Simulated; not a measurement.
# Rb7Br: from a guess to a relaxed structure, part 2 of 4

Where does this trial cell of Rb7Br go when cell and atoms are let free?

DFT PBE, scalar-relativistic, plane waves, PAW.

### Step 3. Rough relaxation on the coarse mesh

File input.yaml:

```yaml
crystal:
  lattice:
    - [0.0, 5.37822316, 5.37822316]
    - [5.37822316, 0.0, 5.37822316]
    - [5.37822316, 5.37822316, 0.0]
  atoms:
    - { symbol: Rb, position: [0.5, 0.0, 0.0] }
    - { symbol: Rb, position: [0.0, 0.5, 0.5] }
    - { symbol: Rb, position: [0.0, 0.5, 0.0] }
    - { symbol: Rb, position: [0.5, 0.0, 0.5] }
    - { symbol: Rb, position: [0.0, 0.0, 0.5] }
    - { symbol: Rb, position: [0.5, 0.5, 0.0] }
    - { symbol: Rb, position: [0.5, 0.5, 0.5] }
    - { symbol: Br, position: [0.0, 0.0, 0.0] }
basis:
  ecutwfc: 420
kpoints:
  mp_grid: { grid: [4, 4, 4] }
hamiltonian:
  xc: pbe
scf:
  occupations: { method: gaussian, width: 0.1 }
  lower_state_search: "off"
output:
  forces: true
  stress: true
  eigenvalues: true
relax:
  adjacent_minimum: "off"
  f_tol: 0.04
  max_steps: 70
  cell: { stress_tol: 0.4 }
```

On the command line:

```bash
> dft run input.yaml --threads 1 --pin off --max-ram 2560MiB --backend cpu --events-out ev --progress --plain --runs-dir out
```

What it wrote:

```text
Warning: RAYON_NUM_THREADS=1 ignored (pool sized by the plan → 1); use --threads N
Engine: dft, x86_64-unknown-linux-gnu
Pseudopotentials: kind: paw
Pseudopotential: Rb, paw, valence charge 9, recommended cutoff 420 eV (normal), Rb.paw
Pseudopotential: Br, paw, valence charge 7, recommended cutoff 420 eV (normal), Br.paw
Functional definition: PBE
  parameter kappa = 0.804
  parameter beta = 0.06672455060314922
  exchange = pbe_x(kappa = kappa, mu = beta*pi^2/3)
  correlation = pbe_c(beta = beta)
Crystal: 8 atoms, lattice volume = 311.133 Å³
Basis set: ecut = 420 eV, 6081 PW (Γ), exchange–correlation on 108×108×108 points (8 copies of the dense FFT grid, shifted against one another)
Bands: 43, of which v1, the nominal top of the filled ones, is band 35 counted from 1 (34 counted from 0)
Symmetry: 48 space group operations
Space group: Fm-3m (ITA 225), of the structure as read, at distance tolerance 6.8e-5 Å
k-points: 8 of 64
Non-local potential: Rb, projectors of the file, l = 0: 3, l = 1: 2, l = 2: 2
Non-local potential: Br, projectors of the file, l = 0: 2, l = 1: 2, l = 2: 2
PAW form: soft (Blöchl's): semilocal exchange-correlation on the pseudo side does not see the compensation charge
PAW one-centre angular grid: Rb, 110 points (default); XC on 64 Gauss nodes
PAW one-centre angular grid: Br, 110 points (default); XC on 64 Gauss nodes
Initial density: superposition of atomic densities (neutral atoms: chi_scale 0, normalization atom), corrected by the library's trained network
Initial wavefunctions: pseudopotential atomic-orbital guess
Functional: x = pbe(κ = 0.804, μ = 0.2195149727645171), c = pbe(β = 0.06672455060314922)
SCF iter   1: F=—  HF=-25652.334048 eV  |F-HF|=—  |Δ(HF+E_count)|=         —  Δρ=2.47e-3  dr2=9.59e-2  ethr=1.77e-3  ⟨swp⟩=13.0  Hψ=2009  notcnv=0
preconditioner: auto → Kerker (q_TF=auto, 2.128 Å⁻¹)  [metal: Δε(μ)=0.085 eV  Ē_g=12.047 eV  σ=0.100 eV  W_gap=0.43  n_scr=58 (ndim 8)  ℏωp=15.5 eV  f_vac=0.000  D(μ)=5.69/eV (n_scr^D=26)]
SCF iter   2: F=—  HF=-25652.324670 eV  |F-HF|=—  |Δ(HF+E_count)|=   9.38e-3  Δρ=1.78e-3  dr2=5.44e-2  ethr=1.37e-4  ⟨swp⟩=1.5  Hψ=417  notcnv=0  defer=3
SCF iter   3: F=—  HF=-25652.312957 eV  |F-HF|=—  |Δ(HF+E_count)|=   1.17e-2  Δρ=6.35e-4  dr2=7.42e-3  ethr=7.77e-5  ⟨swp⟩=2.0  Hψ=378  notcnv=0  defer=3
SCF iter   4: F=—  HF=-25652.311316 eV  |F-HF|=—  |Δ(HF+E_count)|=   1.64e-3  Δρ=2.27e-4  dr2=4.58e-4  ethr=1.06e-5  ⟨swp⟩=2.6  Hψ=571  notcnv=0  defer=3
SCF iter   5: F=—  HF=-25652.311214 eV  |F-HF|=—  |Δ(HF+E_count)|=   1.02e-4  Δρ=5.56e-5  dr2=2.77e-5  ethr=6.55e-7  ⟨swp⟩=2.1  Hψ=489  notcnv=0  defer=3
SCF iter   6: F=—  HF=-25652.311091 eV  |F-HF|=—  |Δ(HF+E_count)|=   1.23e-4  Δρ=1.80e-5  dr2=1.99e-6  ethr=3.96e-8  ⟨swp⟩=2.1  Hψ=581  notcnv=0  defer=4
SCF iter   7: F=—  HF=-25652.311092 eV  |F-HF|=—  |Δ(HF+E_count)|=   3.22e-7  Δρ=5.80e-6  dr2=2.62e-7  ethr=2.84e-9  ⟨swp⟩=2.9  Hψ=609  notcnv=0  defer=4
SCF iter   8: F=-25652.311092 eV  HF=-25652.311092 eV  |F-HF|=7.28e-11  |Δ(HF+E_count)|=   1.39e-8  Δρ=1.70e-6  dr2=1.44e-8  ethr=1.43e-10  ⟨swp⟩=11.9  Hψ=1815  notcnv=0
SCF 1 converged in 8 iterations: F = -25652.311092 eV  dr2 = 1.44e-8
relax step   1: F+E_penalty+E_count = -25652.31109156 eV  Δ(F+E_penalty+E_count) = +0.000e0 eV  max|allowed force component| = 9.019e-29 eV/Å  Δτ_max = 0.0000 Å  P = +7.610 GPa  Ω = 311.133 Å³  (8 SCF iters, dr2 threshold 1.00e-7 eV, accepted)
Crystal: 8 atoms, lattice volume = 358.891 Å³
Basis set: ecut = 420 eV, 6975 PW (Γ), exchange–correlation on 108×108×108 points (8 copies of the dense FFT grid, shifted against one another)
Initial density: handed on by an earlier stage of this run
Initial wavefunctions: those handed on with the density
iter 1 solved again at ethr=5.66e-4 eV; its pass at ethr=3.10e-3 eV (dr2=3.96e-1 eV) is discarded
SCF iter   1: F=—  HF=-25654.278313 eV  |F-HF|=—  |Δ(HF+E_count)|=         —  Δρ=4.56e-3  dr2=4.02e-1  ethr=5.66e-4  ⟨swp⟩=1.2  Hψ=1646  notcnv=0
preconditioner: auto → Kerker (q_TF=auto, 2.078 Å⁻¹)  [metal: Δε(μ)=0.064 eV  Ē_g=12.003 eV  σ=0.100 eV  W_gap=0.34  n_scr=58 (ndim 8)  ℏωp=14.4 eV  f_vac=0.000  D(μ)=4.59/eV (n_scr^D=14)]
SCF iter   2: F=—  HF=-25654.214212 eV  |F-HF|=—  |Δ(HF+E_count)|=   6.41e-2  Δρ=2.95e-3  dr2=2.15e-1  ethr=5.66e-4  ⟨swp⟩=1.1  Hψ=347  notcnv=0
SCF iter   3: F=—  HF=-25654.146699 eV  |F-HF|=—  |Δ(HF+E_count)|=   6.75e-2  Δρ=1.27e-3  dr2=2.55e-2  ethr=3.08e-4  ⟨swp⟩=2.1  Hψ=481  notcnv=0  defer=1
SCF iter   4: F=—  HF=-25654.140568 eV  |F-HF|=—  |Δ(HF+E_count)|=   6.13e-3  Δρ=4.25e-4  dr2=2.72e-3  ethr=3.65e-5  ⟨swp⟩=2.0  Hψ=591  notcnv=0  defer=1
SCF iter   5: F=—  HF=-25654.140360 eV  |F-HF|=—  |Δ(HF+E_count)|=   2.08e-4  Δρ=1.90e-4  dr2=3.13e-4  ethr=3.88e-6  ⟨swp⟩=2.1  Hψ=571  notcnv=0  defer=1
SCF iter   6: F=—  HF=-25654.140194 eV  |F-HF|=—  |Δ(HF+E_count)|=   1.66e-4  Δρ=3.79e-5  dr2=1.25e-5  ethr=4.47e-7  ⟨swp⟩=2.0  Hψ=569  notcnv=0  defer=4
SCF iter   7: F=—  HF=-25654.140196 eV  |F-HF|=—  |Δ(HF+E_count)|=   1.47e-6  Δρ=1.34e-5  dr2=2.04e-6  ethr=1.78e-8  ⟨swp⟩=2.4  Hψ=456  notcnv=0  defer=4
SCF iter   8: F=-25654.140196 eV  HF=-25654.140196 eV  |F-HF|=2.55e-8  |Δ(HF+E_count)|=   2.94e-7  Δρ=4.50e-6  dr2=1.25e-7  ethr=1.14e-9  ⟨swp⟩=11.8  Hψ=1841  notcnv=0
SCF 2 converged in 8 iterations: F = -25654.140196 eV  dr2 = 1.25e-7
relax step   2: F+E_penalty+E_count = -25654.14019564 eV  Δ(F+E_penalty+E_count) = -1.829e0 eV  max|allowed force component| = 1.208e-29 eV/Å  Δτ_max = 0.0000 Å  P = +4.835 GPa  Ω = 358.891 Å³  energy of the carried Pulay correction = -6.191e-4 eV  (8 SCF iters, dr2 threshold 8.00e-7 eV, accepted)
Crystal: 8 atoms, lattice volume = 411.301 Å³
Basis set: ecut = 420 eV, 7991 PW (Γ), exchange–correlation on 108×108×108 points (8 copies of the dense FFT grid, shifted against one another)
iter 1 solved again at ethr=4.59e-4 eV; its pass at ethr=3.10e-3 eV (dr2=3.22e-1 eV) is discarded
SCF iter   1: F=—  HF=-25655.489809 eV  |F-HF|=—  |Δ(HF+E_count)|=         —  Δρ=3.82e-3  dr2=3.26e-1  ethr=4.59e-4  ⟨swp⟩=1.0  Hψ=1606  notcnv=0
preconditioner: auto → Resta (q_TF=auto, 2.031 Å⁻¹)  ε∞=3.6  [insulator: Δε(μ)=0.105 eV  Ē_g=3.897 eV  σ=0.100 eV  W_gap=0.54  n_scr=58 (ndim 8)  ℏωp=6.3 eV  f_vac=0.000  D(μ)=4.17/eV (n_scr^D=14)  ε∞_Penn≈3.6]
SCF iter   2: F=—  HF=-25655.403337 eV  |F-HF|=—  |Δ(HF+E_count)|=   8.65e-2  Δρ=1.69e-3  dr2=8.21e-2  ethr=4.59e-4  ⟨swp⟩=2.0  Hψ=388  notcnv=0
SCF iter   3: F=—  HF=-25655.374785 eV  |F-HF|=—  |Δ(HF+E_count)|=   2.86e-2  Δρ=5.34e-4  dr2=5.24e-3  ethr=1.17e-4  ⟨swp⟩=2.0  Hψ=452  notcnv=0
SCF iter   4: F=—  HF=-25655.373479 eV  |F-HF|=—  |Δ(HF+E_count)|=   1.31e-3  Δρ=1.43e-4  dr2=1.35e-4  ethr=7.48e-6  ⟨swp⟩=2.1  Hψ=571  notcnv=0
SCF iter   5: F=—  HF=-25655.373451 eV  |F-HF|=—  |Δ(HF+E_count)|=   2.82e-5  Δρ=3.07e-5  dr2=4.58e-6  ethr=1.93e-7  ⟨swp⟩=2.2  Hψ=576  notcnv=0  defer=1
SCF iter   6: F=-25655.373454 eV  HF=-25655.373454 eV  |F-HF|=2.53e-7  |Δ(HF+E_count)|=   3.60e-6  Δρ=6.30e-6  dr2=2.36e-7  ethr=1.14e-9  ⟨swp⟩=12.5  Hψ=1959  notcnv=0
SCF 3 converged in 6 iterations: F = -25655.373454 eV  dr2 = 2.36e-7
relax step   3: F+E_penalty+E_count = -25655.37345445 eV  Δ(F+E_penalty+E_count) = -1.233e0 eV  max|allowed force component| = 1.659e-29 eV/Å  Δτ_max = 0.0000 Å  P = +2.854 GPa  Ω = 411.301 Å³  energy of the carried Pulay correction = -1.205e-3 eV  (6 SCF iters, dr2 threshold 8.00e-7 eV, accepted)
[... 11 lines left out ...]
relax step   4: F+E_penalty+E_count = -25656.13500242 eV  Δ(F+E_penalty+E_count) = -7.615e-1 eV  max|allowed force component| = 1.802e-29 eV/Å  Δτ_max = 0.0000 Å  P = +1.522 GPa  Ω = 468.581 Å³  energy of the carried Pulay correction = -1.758e-3 eV  (6 SCF iters, dr2 threshold 8.00e-7 eV, accepted)
[... 13 lines left out ...]
relax step   5: F+E_penalty+E_count = -25656.53629963 eV  Δ(F+E_penalty+E_count) = -4.013e-1 eV  max|allowed force component| = 7.400e-30 eV/Å  Δτ_max = 0.0000 Å  P = +0.619 GPa  Ω = 530.526 Å³  energy of the carried Pulay correction = -2.273e-3 eV  (8 SCF iters, dr2 threshold 8.00e-7 eV, accepted)
[... 13 lines left out ...]
relax step   6: F+E_penalty+E_count = -25656.64691902 eV  Δ(F+E_penalty+E_count) = -1.106e-1 eV  max|allowed force component| = 8.499e-30 eV/Å  Δτ_max = 0.0000 Å  P = +0.082 GPa  Ω = 583.243 Å³  energy of the carried Pulay correction = -2.658e-3 eV  (8 SCF iters, dr2 threshold 8.00e-7 eV, accepted)
Basis set: ecut = 420 eV, 11527 PW (Γ), exchange–correlation on 128×128×128 points (8 copies of the dense FFT grid, shifted against one another)
Initial wavefunctions: pseudopotential atomic-orbital guess (no wavefunctions were taken with the density)
iter 1 solved again at ethr=2.97e-7 eV; its pass at ethr=3.10e-3 eV (dr2=2.08e-4 eV) is discarded
SCF iter   1: F=—  HF=-25656.721764 eV  |F-HF|=—  |Δ(HF+E_count)|=         —  Δρ=4.01e-4  dr2=1.77e-4  ethr=2.97e-7  ⟨swp⟩=5.6  Hψ=2968  notcnv=0
preconditioner: auto → Kerker (q_TF=auto, 1.916 Å⁻¹)  [metal: Δε(μ)=0.069 eV  Ē_g=2.937 eV  σ=0.100 eV  W_gap=0.36  n_scr=64 (ndim 8)  ℏωp=5.3 eV  f_vac=0.000  D(μ)=4.62/eV (n_scr^D=14)]
SCF iter   2: F=—  HF=-25656.722039 eV  |F-HF|=—  |Δ(HF+E_count)|=   2.75e-4  Δρ=2.09e-4  dr2=4.10e-5  ethr=2.52e-7  ⟨swp⟩=2.0  Hψ=544  notcnv=0
SCF iter   3: F=—  HF=-25656.722167 eV  |F-HF|=—  |Δ(HF+E_count)|=   1.28e-4  Δρ=1.69e-5  dr2=7.80e-7  ethr=5.85e-8  ⟨swp⟩=2.0  Hψ=554  notcnv=0
SCF iter   4: F=—  HF=-25656.722384 eV  |F-HF|=—  |Δ(HF+E_count)|=   2.18e-4  Δρ=1.59e-6  dr2=7.36e-8  ethr=1.11e-9  ⟨swp⟩=2.0  Hψ=557  notcnv=0
SCF iter   5: F=—  HF=-25656.722384 eV  |F-HF|=—  |Δ(HF+E_count)|=   9.89e-9  Δρ=7.26e-7  dr2=1.02e-8  ethr=1.05e-10  ⟨swp⟩=2.0  Hψ=503  notcnv=0
SCF iter   6: F=-25656.722384 eV  HF=-25656.722384 eV  |F-HF|=4.26e-10  |Δ(HF+E_count)|=  2.18e-10  Δρ=1.90e-7  dr2=5.12e-10  ethr=7.31e-12  ⟨swp⟩=9.9  Hψ=1452  notcnv=0
SCF 7 converged in 6 iterations: F = -25656.722384 eV  dr2 = 5.12e-10
relax step   7: F+E_penalty+E_count = -25656.72238409 eV  Δ(F+E_penalty+E_count) = -7.547e-2 eV  max|allowed force component| = 1.351e-29 eV/Å  Δτ_max = 0.0000 Å  P = +0.252 GPa  Ω = 583.243 Å³  stress off target by 2.52e-1 GPa  SCF on the basis re-selected at this cell (its energy is not comparable with the rows above)  (6 SCF iters)
basis re-selected at this cell: Δ(F+E_penalty+E_count) = -7.547e-2 eV, ΔP = +0.170 GPa vs the last step (what re-selecting the basis moved, of the pressure what is left beyond the Pulay correction that the steps carried, after the strain that the cell walked since its last selection, with what the two solves' SCF thresholds leave and, on support functions, any second-order correction that the steps lacked; it is no measure of the basis error at this ecutwfc). The dense FFT grid was sized anew with the basis: this SCF ran on 64×64×64 points, the steps before it on 54×54×54, so part of this shift can come from that change (see relax.cell in the input reference). This SCF's stress stands 2.52e-1 GPa from its target on what of the cell is left free (relax.cell.stress_tol is 4.00e-1 GPa) and its largest allowed force component is 1.35e-29 eV/Å (relax.f_tol is 4.00e-2 eV/Å): within both
SCF converged after 6 iterations
Free energy (F): -25656.722384 eV
Harris-Foulkes:  -25656.722384 eV  (|F-HF|=4.26e-10)
Internal energy: -25656.699289 eV  (E = F + TS)
E sigma→0 (E₀):  -25656.710837 eV
Entropy (-TS):   -0.023095 eV (-2.887 meV/atom)
Fermi energy:    2.770156 eV
--- Per-component energies (eV) ---
  E_band       = -817.317634
  E_kinetic    = 1470.042313
  E_local      = -4973.596574  (includes V_loc(G=0)·N_el)
  E_nonlocal   = 1285.820448
  E_hartree    = 1361.575062
  E_xc         = -1171.196792
  E_vxc        = -1052.145036  (∫ρ·V_xc dr)
  E_paw        = -20572.944722  (= ΣΔE_a)
  E_vpaw       = -270.588685  (= ΣTr[D̂ρ^β])
  E_aug_tail   = -0.000006  (compensation charges beyond the density's cutoff)
  E_ewald      = -3056.399018
  E_smearing   = -0.023095  (= −TS)
  E_closure    = -0.000000  (closes the sum)
  Σ components = -25656.722384   (vs F -25656.722384, Δ=0.00e0)
--- Forces (eV/Å), atoms counted from 1 ---
  atom   1  Rb     0.00000000    -0.00000000     0.00000000
  atom   2  Rb     0.00000000     0.00000000    -0.00000000
  atom   3  Rb     0.00000000     0.00000000     0.00000000
  atom   4  Rb     0.00000000     0.00000000    -0.00000000
  atom   5  Rb     0.00000000    -0.00000000    -0.00000000
  atom   6  Rb     0.00000000     0.00000000     0.00000000
  atom   7  Rb     0.00000000     0.00000000     0.00000000
  atom   8  Br     0.00000000    -0.00000000     0.00000000
  max |Σ_I F_I| component: 5.36e-29 eV/Å
--- Stress (GPa, compression-positive) ---
        0.251718       0.000000       0.000000
        0.000000       0.251718       0.000000
        0.000000       0.000000       0.251718
  P = ⅓ Tr σ = 0.2517 GPa (2.517 kbar)
--- Band table (eV; the first three rows and the last of 8) ---
  k-point 0: bands = ["-26.3012", "-26.2939", "-26.2939", "-26.2939", "-26.2903", "-26.2903", "-26.1322", "-11.9857", "-10.4896", "-10.4764", "-10.4764", "-10.4764", "-10.4467", "-10.4467", "-10.4467", "-10.3798", "-10.3798", "-10.3798", "-10.3362", "-10.3362", "-10.3362", "-10.3261", "-10.3261", "-10.3261", "-10.3192", "-10.3192", "-10.2162", "-10.2162", "-10.2162", "-0.2690", "-0.2690", "-0.2690", "0.6678", "2.9095", "2.9095", "2.9095", "2.9893", "3.5019", "3.5089", "3.5089", "3.8624", "3.8624", "3.8624"]
  k-point 1: bands = ["-26.3001", "-26.2949", "-26.2933", "-26.2933", "-26.2909", "-26.2909", "-26.1322", "-11.9862", "-10.4767", "-10.4634", "-10.4634", "-10.4633", "-10.4410", "-10.4345", "-10.4345", "-10.3857", "-10.3857", "-10.3736", "-10.3483", "-10.3483", "-10.3459", "-10.3425", "-10.3272", "-10.3272", "-10.3240", "-10.3240", "-10.2294", "-10.2186", "-10.2186", "-0.3106", "-0.2773", "-0.2773", "0.9053", "2.3427", "2.9551", "3.0158", "3.0158", "3.4167", "3.4167", "3.6789", "4.0754", "4.0754", "4.1134"]
  k-point 2: bands = ["-26.2975", "-26.2975", "-26.2921", "-26.2921", "-26.2921", "-26.2921", "-26.1322", "-11.9867", "-10.4636", "-10.4572", "-10.4457", "-10.4457", "-10.4188", "-10.4188", "-10.3995", "-10.3940", "-10.3845", "-10.3845", "-10.3789", "-10.3789", "-10.3612", "-10.3550", "-10.3280", "-10.3280", "-10.3258", "-10.3258", "-10.2433", "-10.2210", "-10.2210", "-0.3460", "-0.2855", "-0.2855", "1.4158", "1.6417", "2.9363", "3.1195", "3.1195", "3.3926", "3.3926", "3.7020", "4.3023", "4.3023", "4.4612"]
  k-point 7: bands = ["-26.2964", "-26.2964", "-26.2939", "-26.2939", "-26.2914", "-26.2914", "-26.1323", "-11.9871", "-10.4367", "-10.4329", "-10.4329", "-10.4308", "-10.4187", "-10.4125", "-10.4051", "-10.3989", "-10.3989", "-10.3913", "-10.3850", "-10.3850", "-10.3537", "-10.3511", "-10.3504", "-10.3482", "-10.3272", "-10.3272", "-10.2344", "-10.2344", "-10.2264", "-0.3216", "-0.3216", "-0.3037", "1.8042", "1.9674", "1.9674", "2.4837", "3.4972", "3.4972", "3.8910", "4.0335", "4.3842", "4.4372", "4.4372"]
--- Relaxed structure (6 steps of the walk, 6 accepted, 1 SCFs on fresh bases) ---
  F+E_penalty+E_count = -25656.72238409 eV   max|allowed force component| = 1.351e-29 eV/Å   (the final SCF, on the basis selected at the relaxed cell)
  cell:  # Å, volume = 583.2425 Å³
    - [3.85337509987729e-33, 6.631417929737928, 6.631417929737928]
    - [6.631417929737928, 5.6510860452332666e-33, 6.631417929737928]
    - [6.631417929737928, 6.631417929737928, 3.23078432960786e-33]
  atoms:
    - { symbol: Rb, position: [0.5, 0.0, 0.0] }
    - { symbol: Rb, position: [0.0, 0.5, 0.5] }
    - { symbol: Rb, position: [0.0, 0.5, 0.0] }
    - { symbol: Rb, position: [0.5, 0.0, 0.5] }
    - { symbol: Rb, position: [1.3056433433077982e-34, 1.3056433433077982e-34, 0.5] }
    - { symbol: Rb, position: [0.5, 0.5, 0.0] }
    - { symbol: Rb, position: [0.5, 0.5, 0.5] }
    - { symbol: Br, position: [7.385767366140344e-35, -3.8420911046051e-35, 1.529376070771013e-35] }
```

Wall time 1.9 min (1 thread of Intel Xeon at 2.50GHz (Skylake/Cascade Lake), shared host); peak memory 0.71 GiB.

The steps of the relaxation:

| step | energy from step 1 (eV/cell) | largest force component (eV/Å) | pressure (GPa) | volume (Å³) |
| --- | --- | --- | --- | --- |
| 1 | 0.0000 | 0.0000 | 7.61 | 311.13 |
| 2 | -1.8291 | 0.0000 | 4.84 | 358.89 |
| 3 | -3.0624 | 0.0000 | 2.85 | 411.30 |
| 4 | -3.8239 | 0.0000 | 1.52 | 468.58 |
| 5 | -4.2252 | 0.0000 | 0.62 | 530.53 |
| 6 | -4.3358 | 0.0000 | 0.08 | 583.24 |
| 7 | -4.4113 | 0.0000 | 0.25 | 583.24 |

Step 1 is the start. Step 7 repeats the geometry before it on a plane-wave basis chosen anew for that cell, so its energy need not be comparable with the rows above.

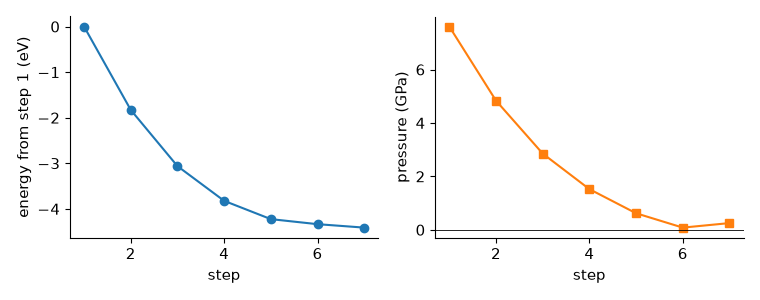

Energy and pressure along the relaxation.

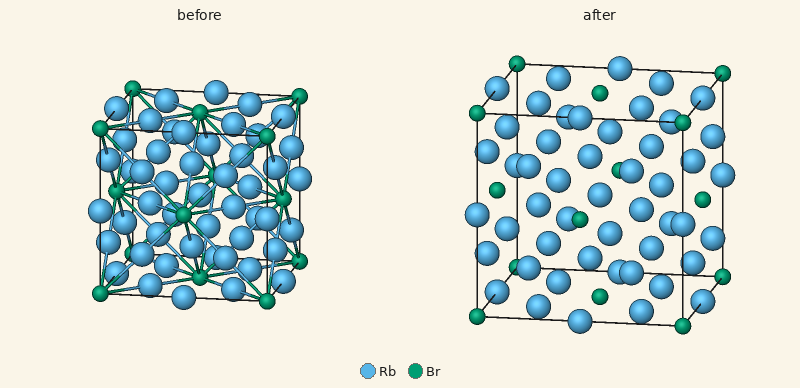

The structure before (left) and after (right) the relaxation, drawn at the same scale.

Lengths and angles in the start's conventional setting:

|  | before | after | change |
| --- | --- | --- | --- |
| a (Å) | 10.756 | 13.263 | +23.3 % |
| b (Å) | 10.756 | 13.263 | +23.3 % |
| c (Å) | 10.756 | 13.263 | +23.3 % |
| volume (Å³/atom) | 38.89 | 72.91 | +87.5 % |
| shortest distance (Å) | 3.803 | 4.689 | +23.3 % |
| space group (0.01 Å) | Fm-3m | Fm-3m | same |

The run keeps the 48 symmetry operations of the start, so it could not have lowered the symmetry.

(Part 2 of 4 ends here.)
